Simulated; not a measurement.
# Magnetic order in a calculation of GdNiSi₂

GdNiSi₂, orthorhombic, space group Cmcm (No. 63). Collinear spins, PBEsol+U. Red arrows stand for moments up, blue ones for moments down; the arrows' direction in space is only a way to draw them. Other atoms are drawn small. Thin lines mark a cell that repeats in the calculation.

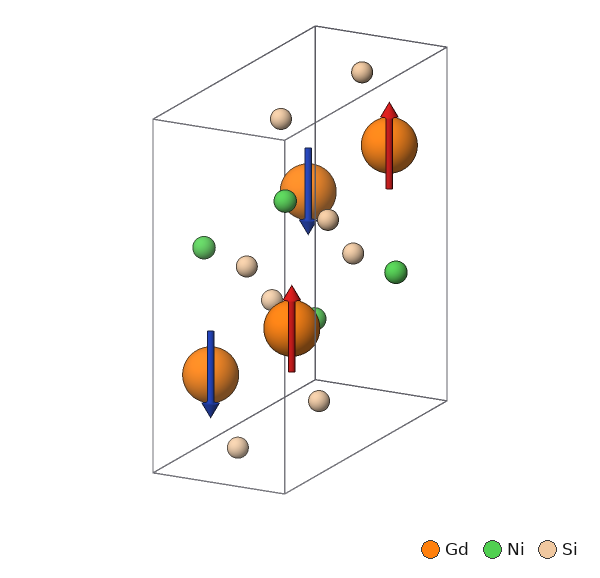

The Gd atoms carry 7.07 μB each, as the program attributes them to the atoms. Counted once each, as many moments point up as down, so the order is antiferromagnetic. Seen from any one Gd atom, both Gd at 3.98 Å are antiparallel; of the 2 Gd at 4.00 Å, 1 is parallel and 1 antiparallel; both Gd at 4.04 Å are parallel. One run doesn't tell whether another order has a lower energy.

Measured cost: 2.5 min on 4 threads of Arm Neoverse V1, shared host (SCF, PBEsol+U, spin-polarised, GdSi2Ni, 16 atoms, k-mesh 5×10×10, cutoff 420 eV).
